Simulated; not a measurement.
# Single-point calculation of Ta$_{3}$Re

- system: Ta$_{3}$Re (Fm-3m, 4 atoms in the cell)
- method: DFT, r2SCAN, plane waves, PAW, no spin polarisation

The structure derives from a Materials Project entry. Figures and captions count atoms from 1; the log counts them from 0 in places.

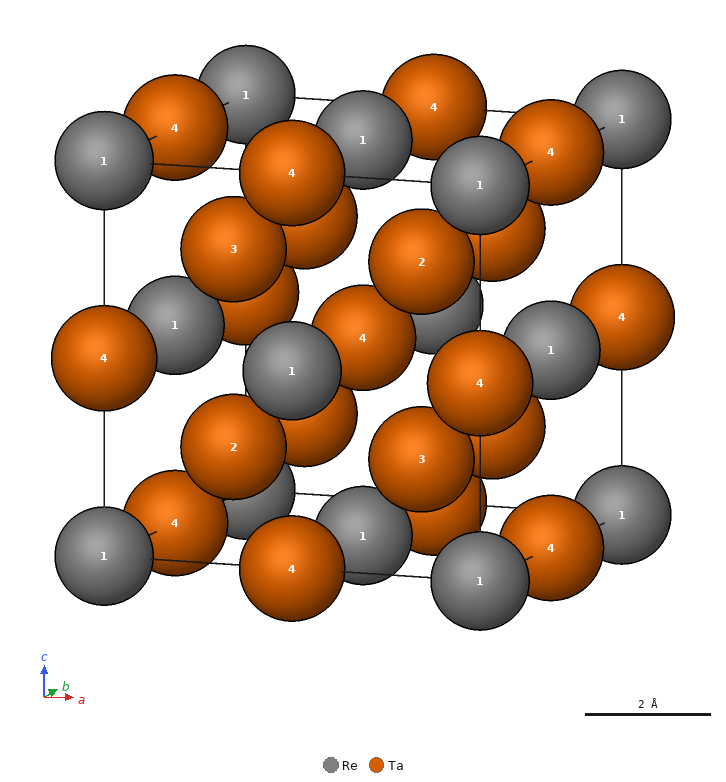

Fig. 1: The structure (spheres-only view of the cell 4 times as large as that of the calculation, set on its symmetry axes, seen slightly off an axis; atoms are numbered from 1 in the order of the input). An atom can appear more than once, as a periodic image.

## Key numbers

```json
{"quantity": "outcome", "value": "converged"}
{"quantity": "space group (tolerance 0.01 Å)", "value": "Fm-3m (225)"}
{"quantity": "electrons treated", "value": "54"}
{"quantity": "free energy", "value": "−40714.7781 eV"}
{"quantity": "Fermi energy", "value": "19.932 eV"}
{"quantity": "pressure", "value": "−0.98 GPa"}
{"quantity": "largest force (length of the vector)", "value": "under 0.001 eV/Å"}
{"quantity": "hardware", "value": "4 threads of Arm Neoverse V2, 24 GiB of memory available, shared host"}
{"quantity": "wall time", "value": "5.2 s (CPU time 20 s)"}
{"quantity": "peak memory", "value": "0.64 GiB"}
```

## Notes

Settings chosen away from the usual ones: scf.eigensolver.kind = "davidson", basis.precision = "f64". Spin–orbit coupling is left out, which matters for Re and Ta.

## Input file
```yaml
crystal:
  lattice:
    - [0.0, 3.2375174042, 3.2375174042]
    - [3.2375174042, 0.0, 3.2375174042]
    - [3.2375174042, 3.2375174042, 0.0]
  atoms:
    - { symbol: Re, position: [0.0, 0.0, 0.0] }
    - { symbol: Ta, position: [0.25, 0.25, 0.25] }
    - { symbol: Ta, position: [0.75, 0.75, 0.75] }
    - { symbol: Ta, position: [0.5, 0.5, 0.5] }
basis:
  ecutwfc: 500
  ecutrho_ratio: 4
  precision: f64
kpoints:
  mp_grid: { grid: [10, 10, 10] }
hamiltonian:
  xc: r2scan
scf:
  occupations: { method: gaussian, width: 0.05 }
  eigensolver: { kind: davidson }
output:
  forces: true
  stress: true
  write_density: true
  write_potential: true
  elf: true
  volumetric_format: npy
```

Run as:
```bash
dft run input.yaml --threads 4 --pin off --max-ram 9216MiB --backend cpu --events-out ev --progress --plain --runs-dir out
```

## Log
```
Engine: dft, aarch64-unknown-linux-gnu
Pseudopotentials: kind: paw
Pseudopotential: Re, paw, valence charge 15, recommended cutoff 500 eV (meta_gga), Re.paw
Pseudopotential: Ta, paw, valence charge 13, recommended cutoff 500 eV (meta_gga), Ta.paw
Functional definition: r2SCAN
  parameter k0 = 0.174
  parameter k1 = 0.065
  parameter a1 = 4.9479
  exchange = r2scan_x(k0 = k0, k1 = k1, a1 = a1)
  correlation = r2scan_c
Crystal: 4 atoms, lattice volume = 67.868 Å³
Basis set: ecut = 500 eV, 1759 PW (Γ), exchange–correlation on 144×144×144 points (64 copies of the dense FFT grid, shifted against one another)
Bands: 33, of which v1, the nominal top of the filled ones, is band 27 counted from 1 (26 counted from 0)
Symmetry: 48 space group operations
Space group: Fm-3m (ITA 225), of the structure as read, at distance tolerance 4.1e-5 Å
k-points: 47 of 1000
Non-local potential: Re, projectors of the file, l = 0: 3, l = 1: 2, l = 2: 2, l = 3: 1
Non-local potential: Ta, projectors of the file, l = 0: 3, l = 1: 2, l = 2: 2, l = 3: 1
PAW form: soft (Blöchl's): semilocal exchange-correlation on the pseudo side does not see the compensation charge
PAW frozen core: Re, regenerated for the run's functional (the file was generated under x = pbe(κ = 0.804, μ = 0.2195149727645171), c = pbe(β = 0.06672455060314922))
PAW frozen core: Ta, regenerated for the run's functional (the file was generated under x = pbe(κ = 0.804, μ = 0.2195149727645171), c = pbe(β = 0.06672455060314922))
PAW one-centre angular grid: Re, 590 points (default); XC on 160 Gauss nodes
PAW one-centre angular grid: Ta, 590 points (default); XC on 160 Gauss nodes
Initial density: superposition of atomic densities (neutral atoms: chi_scale 0, normalization atom), corrected by the library's trained network
Initial wavefunctions: pseudopotential atomic-orbital guess
Functional: x = r2scan, c = r2scan; τ floored in thin density (d = 2e-4 eV/Å³)
SCF iter   1: F=—  HF=-40714.717000 eV  |F-HF|=—  |Δ(HF+E_count)|=         —  Δρ=7.05e-3  dr2=2.85e-2  dr2_τ=1.26e-1  ethr=1.77e-3  ⟨swp⟩=5.3  Hψ=6106  notcnv=0
preconditioner: auto → Kerker (q_TF=auto, 2.626 Å⁻¹)  [metal: Δε(μ)=0.016 eV  Ē_g=5.080 eV  σ=0.050 eV  W_gap=0.18  n_scr=14 (ndim 8)  ℏωp=21.1 eV  f_vac=0.000  D(μ)=2.04/eV (n_scr^D=14)]
SCF iter   2: F=—  HF=-40714.775906 eV  |F-HF|=—  |Δ(HF+E_count)|=   5.89e-2  Δρ=3.96e-3  dr2=4.69e-3  dr2_τ=1.40e-3  ethr=5.27e-5  ⟨swp⟩=4.0  Hψ=3784  notcnv=0  defer=5
SCF iter   3: F=—  HF=-40714.777875 eV  |F-HF|=—  |Δ(HF+E_count)|=   1.97e-3  Δρ=1.47e-3  dr2=1.21e-3  dr2_τ=4.93e-4  ethr=8.68e-6  ⟨swp⟩=3.7  Hψ=3413  notcnv=0  defer=2
iter 4 solved again at ethr=8.82e-8 eV; its pass at ethr=2.24e-6 eV (dr2=4.76e-5 eV) is discarded
SCF iter   4: F=—  HF=-40714.778039 eV  |F-HF|=—  |Δ(HF+E_count)|=   1.64e-4  Δρ=4.67e-4  dr2=4.85e-5  dr2_τ=2.49e-5  ethr=8.82e-8  ⟨swp⟩=4.0  Hψ=6478  notcnv=0
SCF iter   5: F=—  HF=-40714.778087 eV  |F-HF|=—  |Δ(HF+E_count)|=   4.76e-5  Δρ=9.41e-5  dr2=5.59e-6  dr2_τ=4.77e-7  ethr=8.82e-8  ⟨swp⟩=3.0  Hψ=3306  notcnv=0
SCF iter   6: F=—  HF=-40714.778089 eV  |F-HF|=—  |Δ(HF+E_count)|=   2.45e-6  Δρ=1.41e-5  dr2=1.38e-7  dr2_τ=5.00e-8  ethr=1.03e-8  ⟨swp⟩=3.1  Hψ=3236  notcnv=0
SCF iter   7: F=-40714.778089 eV  HF=-40714.778089 eV  |F-HF|=5.08e-9  |Δ(HF+E_count)|=   2.06e-8  Δρ=3.25e-6  dr2=9.19e-9  dr2_τ=1.39e-9  ethr=2.56e-10  ⟨swp⟩=4.2  Hψ=3694  notcnv=0
the search or the solves at the SCF's close may have found levels that the self-consistency loop had missed (the run counts none). By its estimate they hold under 1e-12 electrons; where the run keeps them, the occupations were computed again with them
SCF 1 converged in 7 iterations: F = -40714.778089 eV  dr2 = 9.19e-9
  Residual-converged pass: ⟨swp⟩=7.4  Hψ=7505  notcnv=0  max |occ|·‖R‖ = 9.6e-9 eV (tolerance 1.0e-8 eV)  dr2=1.03e-8  dr2_τ=1.49e-9  dr2_onsite=1.80e-10  max |Δocc| = 4.8e-8
  greatest PAW one-centre occupation: 1.000 electrons in one spin orbital (limit 2), on the Re atom at site 0 (counted from 0), in its partial waves of l = 0
SCF converged after 7 iterations
Free energy (F): -40714.778089 eV
Harris-Foulkes:  -40714.778089 eV  (|F-HF|=5.08e-9)
Internal energy: -40714.775319 eV  (E = F + TS)
E sigma→0 (E₀):  -40714.776704 eV
Entropy (-TS):   -0.002770 eV (-0.693 meV/atom)
Fermi energy:    19.931955 eV
--- Per-component energies (eV) ---
  E_band       = -439.646438
  E_kinetic    = 1642.062389
  E_local      = -2438.926528  (includes V_loc(G=0)·N_el)
  E_nonlocal   = 95.361169
  E_hartree    = 860.981510
  E_xc         = -1000.525353
  E_vxc        = -1007.338775  (∫ρ·V_xc dr)
  E_paw        = -33958.756138  (= ΣΔE_a)
  E_vpaw       = -504.179317  (= ΣTr[D̂ρ^β])
  E_aug_tail   = 0.000211  (compensation charges beyond the density's cutoff)
  E_vtau       = 51.408935  (kinetic-family band-sum trace: ∫τ·v_τ [+ j·A + Jᵃ·Aᵃ] dr)
  E_ewald      = -5912.232868
  E_core_change = -2.739711  (= ΣΔE_core)
  E_smearing   = -0.002770  (= −TS)
  E_closure    = 0.000000  (closes the sum)
  Σ components = -40714.778089   (vs F -40714.778089, Δ=0.00e0)
--- Forces (eV/Å), atoms counted from 1 ---
  atom   1  Re    -0.00000000    -0.00000000    -0.00000000
  atom   2  Ta     0.00000000    -0.00000000     0.00000000
  atom   3  Ta     0.00000000     0.00000000    -0.00000000
  atom   4  Ta     0.00000000    -0.00000000    -0.00000000
  max |Σ_I F_I| component: 4.63e-18 eV/Å
--- Stress (GPa, compression-positive) ---
       -0.981222      -0.000000       0.000000
        0.000000      -0.981222       0.000000
       -0.000000       0.000000      -0.981222
  P = ⅓ Tr σ = -0.9812 GPa (-9.812 kbar)
--- Band table (eV; the first three rows and the last of 47) ---
  k-point 0: bands = ["-61.4890", "-49.0601", "-48.9962", "-48.7022", "-22.7493", "-22.7493", "-22.7493", "-15.1196", "-15.1196", "-15.1196", "-15.0486", "-15.0486", "-15.0486", "-14.3866", "-14.3866", "-14.3866", "11.0996", "15.2644", "15.2644", "17.6543", "17.6543", "17.6543", "18.1943", "18.1943", "18.1943", "20.1546", "20.1546", "20.1546", "22.8111", "22.8111", "24.9815", "24.9815", "25.5500"]
  k-point 1: bands = ["-61.4890", "-49.0574", "-48.9971", "-48.7042", "-22.7496", "-22.7496", "-22.7492", "-15.1770", "-15.1506", "-15.1506", "-15.0194", "-15.0194", "-14.9713", "-14.4081", "-14.3841", "-14.3841", "11.2810", "15.3821", "15.3821", "17.3043", "17.5903", "17.5903", "18.1987", "18.2596", "18.2596", "20.0679", "20.0679", "20.3209", "22.7759", "22.7759", "24.9038", "24.9038", "25.1625"]
  k-point 2: bands = ["-61.4890", "-49.0500", "-48.9996", "-48.7096", "-22.7504", "-22.7504", "-22.7490", "-15.2181", "-15.1975", "-15.1975", "-14.9773", "-14.9773", "-14.8914", "-14.4507", "-14.3772", "-14.3772", "11.8016", "15.7217", "15.7217", "16.8170", "17.5039", "17.5039", "17.8020", "18.3406", "18.3406", "19.7914", "19.7914", "20.8149", "22.7354", "22.7354", "23.0581", "24.6827", "24.6827"]
  k-point 46: bands = ["-61.4889", "-49.0155", "-49.0119", "-48.7334", "-22.7567", "-22.7523", "-22.7477", "-15.4415", "-15.2644", "-15.1118", "-15.0618", "-14.7902", "-14.7804", "-14.4754", "-14.3888", "-14.3301", "15.0151", "15.1692", "15.4517", "15.5207", "17.8720", "18.0850", "18.1311", "18.8701", "18.9350", "19.2496", "19.3335", "19.7133", "21.6965", "21.7491", "22.6044", "22.6507", "24.7065"]
```

## File v_z.tsv
```
# z_ang	v_es[eV]	v_tot[eV]
# format = dft-planar-average/11
# xc	r2scan
# density_cutoff_ev	2000
# datasets	Re=:simpson_from_first_knot:soft:shift=0	Ta=:simpson_from_first_knot:soft:shift=0
# lattice	0.000000000	3.237517404	3.237517404
# lattice	3.237517404	0.000000000	3.237517404
# lattice	3.237517404	3.237517404	0.000000000
# sites	4
# site	75	0.000000000	0.000000000	0.000000000
# site	73	1.618758702	1.618758702	1.618758702
# site	73	4.856276106	4.856276106	4.856276106
# site	73	3.237517404	3.237517404	3.237517404
0.000000	8.792332e0	-6.014604e0
0.127182	8.790367e0	-6.046772e0
0.254363	8.780508e0	-6.069755e0
0.381545	8.775150e0	-6.066710e0
0.508727	8.800052e0	-6.037633e0
0.635908	8.876045e0	-5.819868e0
0.763090	9.022077e0	-5.434146e0
0.890272	9.222490e0	-5.073788e0
1.017454	9.392805e0	-4.793194e0
1.144635	9.450690e0	-4.663321e0
1.271817	9.422707e0	-4.712122e0
1.398999	9.400097e0	-4.779910e0
1.526180	9.400084e0	-4.851951e0
1.653362	9.385508e0	-4.984096e0
1.780544	9.329617e0	-5.041466e0
1.907725	9.236871e0	-4.969083e0
2.034907	9.141126e0	-4.881216e0
2.162089	9.068091e0	-4.826044e0
2.289271	9.038941e0	-4.803009e0
2.416452	9.068091e0	-4.826044e0
2.543634	9.141126e0	-4.881216e0
2.670816	9.236871e0	-4.969083e0
2.797997	9.329617e0	-5.041466e0
2.925179	9.385508e0	-4.984096e0
3.052361	9.400084e0	-4.851951e0
3.179542	9.400097e0	-4.779910e0
3.306724	9.422707e0	-4.712122e0
3.433906	9.450690e0	-4.663321e0
3.561087	9.392805e0	-4.793194e0
3.688269	9.222490e0	-5.073788e0
3.815451	9.022077e0	-5.434146e0
3.942633	8.876045e0	-5.819868e0
4.069814	8.800052e0	-6.037633e0
4.196996	8.775150e0	-6.066710e0
4.324178	8.780508e0	-6.069755e0
4.451359	8.790367e0	-6.046772e0
```

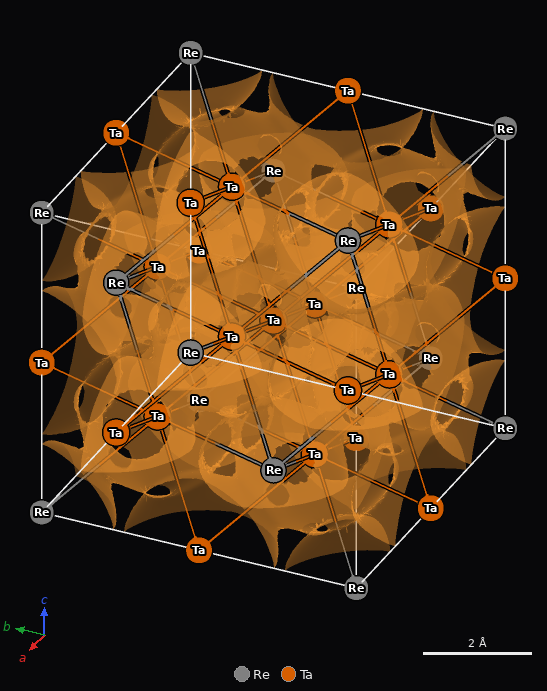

Fig. 2: Isosurface of the electron localisation function at 0.4 (orange), seen at an oblique angle. Core shells and regions of very low density are left out. Sticks mark near contacts. The outline is the cell set on symmetry axes. Ta–Ta (2.80 Å): the ELF is about 0.30 at the midpoint (no shared electron pair). In a PAW calculation such maps are meaningful between the atoms, not at the nuclei.

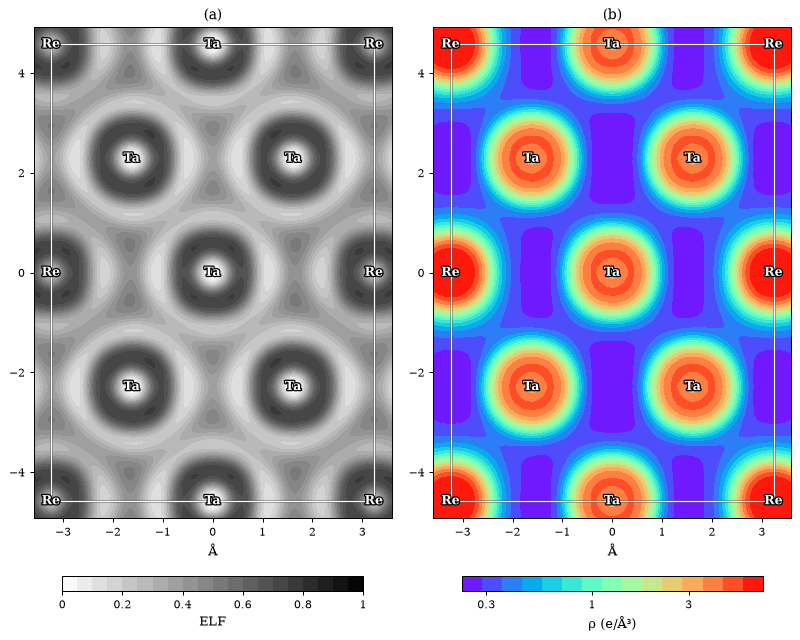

Fig. 3: (a) ELF; (b) valence pseudo-density on the (110) plane of the conventional cell. Ta–Re (2.80 Å): ρ at the midpoint is about 0.37 e/Å³; the ELF is about 0.35 at the midpoint (metallic bonding. Ta–Ta (2.80 Å): ρ at the midpoint is about 0.32 e/Å³; the ELF is about 0.30 at the midpoint (no localised pair between them). Away from the nuclei the density in this plane falls to 0.23 e/Å³ at its lowest. The strong features right at Re and Ta lie inside the PAW spheres (semicore, d or f shells) and say nothing about bonding.
